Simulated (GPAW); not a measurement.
# O K ELNES/XANES of Cs2O (R-3m) from DFT, part 2 of 2

Aim: the near-edge shape at the O K edge of Cs2O (R-3m), and what the core hole does to it.

GPAW 26.7.0; X-ray absorption from dipole matrix elements to empty bands, plane-wave PAW LDA.

So far. Step 2 (The field without a hole): The mesh shows a gap of 0.98 eV, so the hole is first treated in a charged cell, without the excited electron. Step 3 (Spectrum without a core hole, O atom 3): Main maxima below 24 eV (height): 2.4 eV (1.43), 4.4 eV (1.19), 6.9 eV (1.83), 11.5 eV (1.05) and 18.1 eV (0.92). A K edge sees empty p states on the absorber.

## 5. Spectrum with FCH, O atom 3

The holes are 6.8 Å apart. In GPAW the data set carries the hole's charge, so charge=0 means a charged cell and charge=-1 a neutral one. The excited electron is left out and a uniform background balances the charge. After the field has converged, empty bands are computed with the density fixed and the dipole matrix elements are summed.

Contents of xas.py:

```python
import numpy as np
from ase import Atoms
from ase.parallel import parprint, paropen
from gpaw import GPAW, PW, FermiDirac, Mixer, MixerDif, setup_paths
from gpaw.test import gen
setup_paths.insert(0, '.')
gen('O', name='fch1s', xcname='LDA', corehole=(1, 0, 1), write_xml=True)
from gpaw.mpi import world
world.barrier()

atoms = Atoms('Cs6O3',
    cell=[[0, -2.45720275, 6.33],
     [0, 7.37160824, 0],
     [-6.384, -3.68580412, 0]],
    scaled_positions=[[0.232, 0.744, 0],
     [0.232, 0.07733333, 0.66666667],
     [0.232, 0.41066667, 0.33333333],
     [0.768, 0.256, 0],
     [0.768, 0.58933333, 0.66666667],
     [0.768, 0.92266667, 0.33333333],
     [0, 0, 0],
     [0, 0.33333333, 0.66666667],
     [0, 0.66666667, 0.33333333]],
    pbc=True)
atoms.calc = calc = GPAW(legacy_gpaw=True, mode=PW(500), xc='LDA', setups={6: 'fch1s'},
    kpts={'size': (2, 2, 2), 'gamma': True}, occupations=FermiDirac(0.02),
    charge=0, mixer=Mixer(0.1, 5, 50), maxiter=150,
    convergence={'density': 0.0001}, txt='scf.txt')
energy = atoms.get_potential_energy() + calc.get_reference_energy()
ef = calc.get_fermi_level()
out = dict(energy=energy, fermi=ef, forces=atoms.get_forces().tolist())
parprint(f'all-electron energy {energy:.4f} eV, Fermi level {ef:.4f} eV')
ev = np.array([[calc.get_eigenvalues(k, s) for k in range(len(calc.get_ibz_k_points()))] for s in range(calc.get_number_of_spins())])
out['homo'], out['lumo'], out['counts'] = ev[ev < ef].max(), ev[ev > ef].min(), sorted(set((ev < ef).sum((0, 2)).tolist()))
out['filled'] = (ev[:, 0] < ef).sum(1).tolist()

from ase.units import Ha
from gpaw.xas import dipole_matrix_elements
nb = int(calc.get_number_of_electrons() / 2) + 180
top, nb = nb, nb + 8 + nb // 12
nscf = calc.fixed_density(kpts={'size': (3, 3, 3), 'gamma': True}, nbands=nb,
    convergence={'bands': top, 'eigenstates': 1e-5}, maxiter=60, txt='nscf.txt')
cell = atoms.cell.array
ops = [cell.T @ U.T @ np.linalg.inv(cell.T) for U in nscf.wfs.kd.symmetry.op_scc]
filled = [36]  # bands filled in the ground state, by spin
E = np.arange(-6, 34, 0.1)
fwhm = np.interp(E, [4, 25], [0.9, 3.5])
Y, X, zero, highest = 0, 0, 1e9, 1e9
for spin in range(nscf.get_number_of_spins()):
    wfs = nscf.wfs
    A = dipole_matrix_elements(wfs.setups[6])
    eps = np.zeros((wfs.kd.nibzkpts, nb))
    d = np.zeros((3, A.shape[1], wfs.kd.nibzkpts, nb), complex)
    for kpt in wfs.kpt_u:
        if kpt.s == spin and 6 in kpt.P_ani:
            eps[kpt.k] = kpt.eps_n * Ha
            d[:, :, kpt.k] = (kpt.weight * wfs.nspins / 2) ** 0.5 * np.inner(A, kpt.P_ani[6])
    world.sum(eps)
    world.sum(d)
    T = np.einsum('amkn,bmkn->abkn', d, d.conj()).real
    T = sum(np.einsum('ai,ijkn,bj->abkn', R, T, R) for R in ops) / len(ops)
    empty = np.ones_like(eps, bool) & (np.arange(nb) >= filled[spin])
    zero, highest = min(zero, eps[empty].min()), min(highest, eps[:, top - 1].min())
    lines = [(eps, T, empty)] if spin == 0 else lines + [(eps, T, empty)]
for eps, T, empty in lines:
    f = np.einsum('aakn->akn', T).reshape(3, -1)
    x = eps.ravel() - zero
    w = np.interp(x, E, fwhm) / 2.35482
    g = np.exp(-0.5 * ((E[:, None] - x) / w) ** 2) / (w * (2 * np.pi) ** 0.5)
    Y = Y + (f * empty.ravel()) @ g.T
    X = X + (f * ~empty.ravel()) @ g.T
out.update(E=E.round(2).tolist(), xas=Y.tolist(), xes=X.tolist(), zero=zero, valid=highest - zero, nk=len(eps), nb=nb)
for i in range(0, len(E), 10):
    parprint(f'{E[i]:7.2f}', *(f'{v:10.3e}' for v in Y[:, i]))
import json
with paropen('out.json', 'w') as f:
    json.dump(out, f)
```

On the command line:

```console
$ OMP_NUM_THREADS=1 mpirun -n 4 gpaw python xas.py
```

Numbers of over 12 decimals in the logs are rounded to 6 here.

The program printed:

```text
Input parameters:
  convergence: {density: 0.0001}
  kpts: {gamma: True,
         size: (2, 2, 2)}
  maxiter: 150
  mixer: {backend: pulay,
          beta: 0.1,
          method: separate,
          nmaxold: 5,
          weight: 50}
  mode: {ecut: 500.0,
         name: pw}
  occupations: {fixmagmom: False,
                name: fermi-dirac,
                width: 0.02}
  setups: {6: fch1s}

Initialize ...

[... PAW data sets ...]

Reference energy: -1275338.649074  # eV

Spin-paired calculation

[... convergence settings ...]
Symmetries present (total): 4
  [... symmetry matrices ...]

8 k-points: 2 x 2 x 2 Monkhorst-Pack grid + [1/4,1/4,1/4]
6 k-points in the irreducible part of the Brillouin zone
       k-points in crystal coordinates                weights
   0:     0.00000000    0.00000000    0.00000000          1/8
   1:     0.00000000    0.00000000    0.50000000          1/8
   2:     0.00000000    0.50000000    0.50000000          2/8
   3:     0.50000000    0.00000000    0.00000000          1/8
   4:     0.50000000    0.00000000    0.50000000          1/8
   5:     0.50000000    0.50000000    0.50000000          2/8

Wave functions: Plane wave expansion
  Cutoff energy: 500.000 eV
  Number of coefficients (min, max): 7540, 7599
  Pulay-stress correction: 0.000000 eV/Ang^3 (de/decut=0.000000)
  Using FFTW library
  Wavefunction extrapolation:
    Improved wavefunction reuse through dual PAW basis

Occupation numbers: Fermi-Dirac:
  width: 0.0200  # eV

Eigensolver
   Davidson(niter=2)

Densities:
  Coarse grid: 36*40*40 grid
  Fine grid: 72*80*80 grid
  Total Charge: 1.000000

Density mixing:
  Method: separate
  Backend: pulay
  Linear mixing parameter: 0.1
  old densities: 5
  Width of damping distribution: 1.1
  Damping of long wavelength oscillations: 50

[... Hamiltonian set-up ...]
Number of atoms: 9
Number of atomic orbitals: 42
Number of bands in calculation: 42
Number of valence electrons: 72
Bands to converge: occupied

... initialized

Initializing position-dependent things.

Density initialized from atomic densities
Creating initial wave functions:
  42 bands from LCAO basis set

                Cs

         Cs        Cs
                      Cs

               Cs
                O
       Cs
         O         O

Atomic positions and initial magnetic moments

Positions:
   0 Cs     0.000000    4.914405    1.468560    ( 0.0000,  0.0000,  0.0000)
   1 Cs    -4.256000   -2.457203    1.468560    ( 0.0000,  0.0000,  0.0000)
   2 Cs    -2.128000    1.228601    1.468560    ( 0.0000,  0.0000,  0.0000)
   3 Cs     0.000000   -0.000000    4.861440    ( 0.0000,  0.0000,  0.0000)
   4 Cs    -4.256000   -0.000000    4.861440    ( 0.0000,  0.0000,  0.0000)
   5 Cs    -2.128000    3.685804    4.861440    ( 0.0000,  0.0000,  0.0000)
   6 O      0.000000    0.000000    0.000000    ( 0.0000,  0.0000,  0.0000)
   7 O     -4.256000   -0.000000    0.000000    ( 0.0000,  0.0000,  0.0000)
   8 O     -2.128000    3.685804    0.000000    ( 0.0000,  0.0000,  0.0000)

Unit cell:
           periodic     x           y           z      points  spacing
  1. axis:    yes    0.000000   -2.457203    6.330000    36     0.1758
  2. axis:    yes    0.000000    7.371608    0.000000    40     0.1513
  3. axis:    yes   -6.384000   -3.685804    0.000000    40     0.1596

  Lengths:   6.790195   7.371608   7.371608
  Angles:  120.000000  79.575624 111.215400

Effective grid spacing dv^(1/3) = 0.1729

iter:   1   -85.929803
iter:   2   -73.516400   -1.07  -0.85
iter:   3   -60.495345   -0.48  -0.94
iter:   4   -64.178723   -0.73  -1.18
iter:   5   -59.966968   -1.53  -1.13
iter:   6   -59.068758   -2.01  -1.30
iter:   7   -58.450082   -0.99  -1.38
iter:   8   -57.939295   -1.69  -1.67
iter:   9   -57.966666   -2.31  -2.07
iter:  10   -57.961053c  -2.68  -2.08
iter:  11   -57.948804c  -3.54  -2.26
iter:  12   -57.952683c  -3.21  -2.64
iter:  13   -57.948864c  -3.47  -2.60
iter:  14   -57.948782c  -4.02  -2.77
iter:  15   -57.948288c  -4.70  -2.93
iter:  16   -57.948280c  -4.92  -3.47
iter:  17   -57.948238c  -5.55  -3.47
iter:  18   -57.948257c  -5.49  -3.62
iter:  19   -57.948222c  -5.72  -3.76
iter:  20   -57.948223c  -6.75  -4.07c
iter:  21   -57.948222c  -7.82c -4.26c

Converged after 21 iterations.

Dipole moment: (-0.000000, -0.000000, -0.000000) |e|*Ang

Energy contributions relative to reference atoms: (reference = -1275338.649074)

Kinetic:         +2.627663
Potential:      -11.338865
External:        +0.000000
XC:             -49.129193
Entropy (-ST):   -0.000000
Local:           -0.107826
SIC:             +0.000000
--------------------------
Free energy:    -57.948222
Extrapolated:   -57.948222

Showing only first 2 kpts
 Kpt  Band  Eigenvalues  Occupancy
  0    34      5.15561    2.00000
  0    35      5.20752    2.00000
  0    36      6.23453    0.00000
  0    37      8.28281    0.00000

  1    34      5.07923    2.00000
  1    35      5.12811    2.00000
  1    36      7.53161    0.00000
[...]
Fermi level: 5.77439

Gap: 1.027 eV
Transition (v -> c):
  (s=0, k=0, n=35, [0.00, 0.00, 0.00]) -> (s=0, k=0, n=36, [0.00, 0.00, 0.00])
No difference between direct/indirect transitions

Forces in eV/Ang:
  0 Cs    0.00000   -0.27054   -0.21181
  1 Cs    0.23047    0.13365   -0.19159
  2 Cs   -0.23047    0.13365   -0.19159
  3 Cs    0.00000    0.27054    0.21181
  4 Cs    0.23047   -0.13365    0.19159
  5 Cs   -0.23047   -0.13365    0.19159
  6 O     0.00000    0.00000    0.00000
  7 O     0.00866    0.00000    0.00000
  8 O    -0.00866    0.00000    0.00000
Scalar-relativistic atomic LDA calculation for O (Oxygen, Z=8)
Core hole in 1s state (1s occupation: 1.0)
300 radial gridpoints.
|------------------------------------------------|
|------------------------------------------------|
[... the atom generator's iteration count ...]

Energy contributions:
-------------------------
Kinetic:      +54.046737
XC:            -5.876031
Potential:   -102.458324
-------------------------
Total:        -54.287618

state      eigenvalue         ekin         rmax
-----------------------------------------------
1s^1.0 :   -21.731873    30.611423        0.127
2s^2.0 :    -1.594915     4.066245        0.801
2p^4.0 :    -1.067100     3.825706        0.682
-----------------------------------------------
(units: Bohr and Hartree)

Generating PAW setup
Kinetic energy of the core from tauc = 30.636371
Cutoffs:
rc(s)=1.300
rc(p)=1.130
rc(d)=1.170
rc(vbar)=1.300
rc(comp)=1.260
rc(nct)=1.300

Kinetic energy of the core states: 30.611423
Charge: 1.0
Core electrons: 1.0
Valence electrons: 6.0
Pseudo-core charge: 0.000198
Shape function alpha=6.299
Pseudo-electron charge 5.280306
state    eigenvalue         norm
--------------------------------
2s(2) :    -1.594915     1.065643
*s    :    -0.594915
2p(4) :    -1.067100     0.787205
*p    :    -0.067100
*d    :     0.000000
--------------------------------

Diagonalizing with gridspacing h=0.050

state   all-electron     PAW
-------------------------------
2s:      -1.594915    -1.596334
2p:      -1.067100    -1.073375
*d:                   -0.060686
*f:                   -0.013559
-------------------------------
all-electron energy -1275396.5973 eV, Fermi level 5.7744 eV
[...]
31.00  5.123e-05  5.063e-05  4.617e-05
  32.00  4.775e-05  4.656e-05  4.388e-05
  33.00  4.662e-05  4.580e-05  4.363e-05
```

The job ended after 2.7 min (4 MPI ranks of Arm Neoverse V2, shared host; peak memory 0.38 GiB).

The O K spectrum, O atom 3, full core hole (charged cell) (energy from the lowest empty level; intensity scaled to a mean of 1 over the first 20 eV; polarised curves are means over the symmetry-equivalent atoms):

```
E (eV)  isotropic  ε ⊥ c  ε ∥ c
  -2.0       0.00   0.00   0.00
  -0.5       0.00   0.00   0.00
   1.0       0.31   0.35   0.21
   2.5       0.94   0.67   1.47
   4.0       1.19   1.35   0.86
   5.5       1.39   1.24   1.68
   7.0       1.70   1.75   1.59
   8.5       0.69   0.71   0.65
  10.0       1.09   1.11   1.05
  11.5       0.97   1.01   0.90
  13.0       1.03   1.10   0.90
  14.5       1.09   1.02   1.24
  16.0       0.93   0.91   0.97
  17.5       1.02   1.07   0.93
  19.0       1.01   1.03   0.97
  20.5       0.84   0.80   0.93
  22.0       0.85   0.82   0.90
  23.5       0.92   0.92   0.91
  25.0       0.83   0.84   0.81
  26.5       0.76   0.73   0.82
  28.0       0.83   0.80   0.90
  29.5       0.92   0.92   0.90
  31.0       0.86   0.88   0.80
```

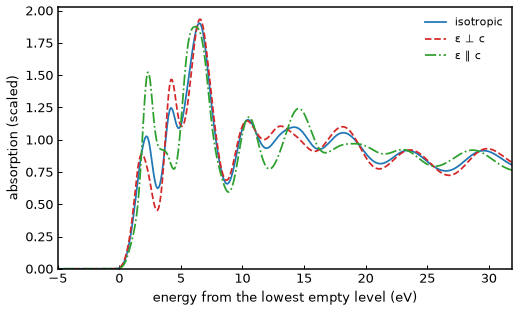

The O K edge, O atom 3, full core hole (charged cell): main maxima at 4.2, 6.5 and 10.4 eV.

Main maxima below 24 eV (height): 2.2 eV (1.03), 4.2 eV (1.25), 6.5 eV (1.90), 10.4 eV (1.15), 14.2 eV (1.10) and 18.2 eV (1.05). 

The hole costs E(hole) − E(ground) = 525.21 eV, and the lowest empty level of the hole cell on the spectrum's mesh lies at 6.23 eV, which puts the zero at 531.44 eV. One term is added: -8.83 eV, since the hole is spin-paired here and a spin-polarised one costs that much less in the free atom (computed apart). The photon energy is then 522.61 eV. The functional and the charged cell's background leave an error in such absolute values: in the free atom LDA prices this hole 4.1 eV below PBE (computed apart), and PBE is itself good to a few eV.

## 6. Excitation energy, O atom 3

With the excited electron kept in the cell the system stays neutral, and the energy difference is an excitation energy by itself. In a small cell that electron takes up a good share of the lowest empty band, or all of one, which shifts the value from the true onset.

Changed against the first core-hole run: core hole to XCH, with the smearing that suits a partly filled band.

Contents of scf.py:

```python
import numpy as np
from ase import Atoms
from ase.parallel import parprint, paropen
from gpaw import GPAW, PW, FermiDirac, Mixer, MixerDif, setup_paths
from gpaw.test import gen
setup_paths.insert(0, '.')
gen('O', name='fch1s', xcname='LDA', corehole=(1, 0, 1), write_xml=True)
from gpaw.mpi import world
world.barrier()

atoms = Atoms('Cs6O3',
    cell=[[0, -2.45720275, 6.33],
     [0, 7.37160824, 0],
     [-6.384, -3.68580412, 0]],
    scaled_positions=[[0.232, 0.744, 0],
     [0.232, 0.07733333, 0.66666667],
     [0.232, 0.41066667, 0.33333333],
     [0.768, 0.256, 0],
     [0.768, 0.58933333, 0.66666667],
     [0.768, 0.92266667, 0.33333333],
     [0, 0, 0],
     [0, 0.33333333, 0.66666667],
     [0, 0.66666667, 0.33333333]],
    pbc=True)
atoms.calc = calc = GPAW(legacy_gpaw=True, mode=PW(500), xc='LDA', setups={6: 'fch1s'},
    kpts={'size': (2, 2, 2), 'gamma': True}, occupations=FermiDirac(0.04),
    charge=-1, mixer=Mixer(0.1, 5, 50), maxiter=150,
    convergence={'density': 0.0001}, txt='scf.txt')
energy = atoms.get_potential_energy() + calc.get_reference_energy()
ef = calc.get_fermi_level()
out = dict(energy=energy, fermi=ef, forces=atoms.get_forces().tolist())
parprint(f'all-electron energy {energy:.4f} eV, Fermi level {ef:.4f} eV')
ev = np.array([[calc.get_eigenvalues(k, s) for k in range(len(calc.get_ibz_k_points()))] for s in range(calc.get_number_of_spins())])
out['homo'], out['lumo'], out['counts'] = ev[ev < ef].max(), ev[ev > ef].min(), sorted(set((ev < ef).sum((0, 2)).tolist()))
out['filled'] = (ev[:, 0] < ef).sum(1).tolist()
import json
with paropen('out.json', 'w') as f:
    json.dump(out, f)
```

On the command line:

```console
$ OMP_NUM_THREADS=1 mpirun -n 4 gpaw python scf.py
```

The program printed:

```text
Input parameters:
  charge: -1
  convergence: {density: 0.0001}
  kpts: {gamma: True,
         size: (2, 2, 2)}
  maxiter: 150
  mixer: {backend: pulay,
          beta: 0.1,
          method: separate,
          nmaxold: 5,
          weight: 50}
  mode: {ecut: 500.0,
         name: pw}
  occupations: {fixmagmom: False,
                name: fermi-dirac,
                width: 0.04}
  setups: {6: fch1s}

Initialize ...

[...]
2s(2) :    -1.594915     1.065643
*s    :    -0.594915
2p(4) :    -1.067100     0.787205
*p    :    -0.067100
*d    :     0.000000
--------------------------------

Diagonalizing with gridspacing h=0.050

state   all-electron     PAW
-------------------------------
2s:      -1.594915    -1.596334
2p:      -1.067100    -1.073375
*d:                   -0.060686
*f:                   -0.013559
-------------------------------
all-electron energy -1275389.4981 eV, Fermi level 7.3537 eV
[key lines of the parts left out:]
Converged after 32 iterations.
Dipole moment: (-0.000000, -0.000000, -0.000000) |e|*Ang
Free energy:    -50.878124
Fermi level: 7.35368
```

The job ended after 23 s (4 MPI ranks; peak memory 0.23 GiB).

The total-energy difference is 532.31 eV. With the free-atom term of -8.83 eV for this edge, the photon energy is 523.48 eV.

## 7. With and without the hole

Both curves are counted from their own zero, so only the shift of weight within the empty states shows.

```
E (eV)  no hole   FCH
  -2.0     0.00  0.00
  -1.0     0.00  0.00
   0.0     0.01  0.01
   1.0     0.56  0.31
   2.0     1.25  0.98
   3.0     0.96  0.64
   4.0     1.03  1.19
   5.0     1.00  1.11
   6.0     1.41  1.73
   7.0     1.82  1.70
   8.0     1.43  0.90
   9.0     0.84  0.69
  10.0     0.75  1.09
  11.0     1.02  1.08
  12.0     1.02  0.93
  13.0     0.93  1.03
  14.0     0.92  1.09
  15.0     0.91  1.05
  16.0     0.87  0.93
  17.0     0.88  0.97
  18.0     0.92  1.05
  19.0     0.89  1.01
  20.0     0.81  0.90
  21.0     0.75  0.82
  22.0     0.72  0.85
  23.0     0.74  0.91
  24.0     0.77  0.90
  25.0     0.74  0.83
  26.0     0.67  0.77
  27.0     0.63  0.77
  28.0     0.65  0.83
  29.0     0.69  0.90
  30.0     0.72  0.91
  31.0     0.71  0.86
```

With each curve scaled to its own mean, the area from −2 to 6 eV with the hole is 5.0 against 5.6, and the centre of weight from −1 to 20 eV moves by +0.6 eV (first and strongest maxima below 20 eV: 2.4 eV (1.43), 4.4 eV (1.19) and 6.9 eV (1.83) without the hole, 2.2 eV (1.03), 4.2 eV (1.25), 6.5 eV (1.90) and 10.4 eV (1.15) with it): the weight at the onset falls, probably as the absorber's own filled states drop away from the neighbours' empty ones and mix less with them.

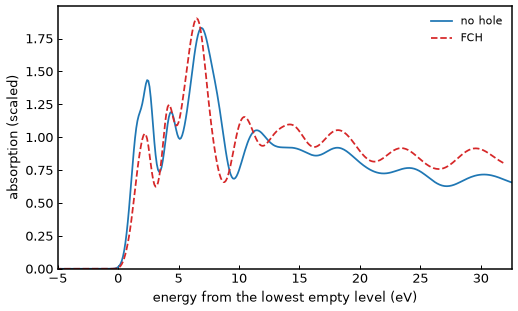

The O K edge with and without the core hole, each from its own zero; the highest intensity below 16 eV lies at 6.5 eV with the hole.

## 8. Outcome

```
absorber and edge                               : O K, atom 3 of the ground-state input (counted from 1)
surroundings                                    : 6 Cs at 2.86 Å (octahedral, site symmetry -3m)
highest intensity below 16 eV                   : 6.5 eV above the zero, height 1.90
photon energy of the zero, with the added terms : 522.6 eV (raw 531.4 eV; LDA puts this hole about 4 eV below PBE, itself good to a few eV)
```

In words: The O K edge of atom 3, with 6 Cs at 2.86 Å (octahedral, site symmetry -3m), has its highest intensity of the first 16 eV at 6.5 eV above the zero, near 529 eV in photon energy (LDA puts this hole about 4 eV below PBE, itself good to a few eV), 1.9 times the mean level of the first 20 eV (Gaussian full width 0.9 eV up to 4 eV, rising linearly to 3.5 eV at 25 eV). With each curve scaled to its own mean, the area from −2 to 6 eV with the hole is 5.0 against 5.6, and the centre of weight from −1 to 20 eV moves by +0.6 eV (first and strongest maxima below 20 eV: 2.4 eV (1.43), 4.4 eV (1.19) and 6.9 eV (1.83) without the hole, 2.2 eV (1.03), 4.2 eV (1.25), 6.5 eV (1.90) and 10.4 eV (1.15) with it): the weight at the onset falls, probably as the absorber's own filled states drop away from the neighbours' empty ones and mix less with them. The neutral-cell energy lies +0.9 eV from the charged-cell zero, a gap made of the charged-cell error and of where the added electron settles. At the O K edge of atom 3 polarisation matters most near 2.4 eV, where the curves differ by 0.8 on this scale. The mesh is coarse (0.35 Å⁻¹ between points), so small maxima may be mesh ripples. The structure is a published determination, not relaxed.

[Banner, clock and machine lines of the logs are left out without a mark of their own.]

[Logs are printed without paths, hosts, clocks, repeated set-up lines and the standing remarks that a program may print on its own settings, such as how far it seeks lower states.]

[Hosts, paths, dates, database ids (printed as entryN), source tags and the programs' standing remarks are cut or masked in the printed files.]

[Lists of maxima count a maximum above −3 eV only where it reaches 4 % of the highest in the window and stands out from its surroundings by 2 % of it (1.5 % where it reaches 55 %); shoulders and weaker maxima are passed over, and of the rest the first, up to two pre-edge ones and the few strongest are named.]
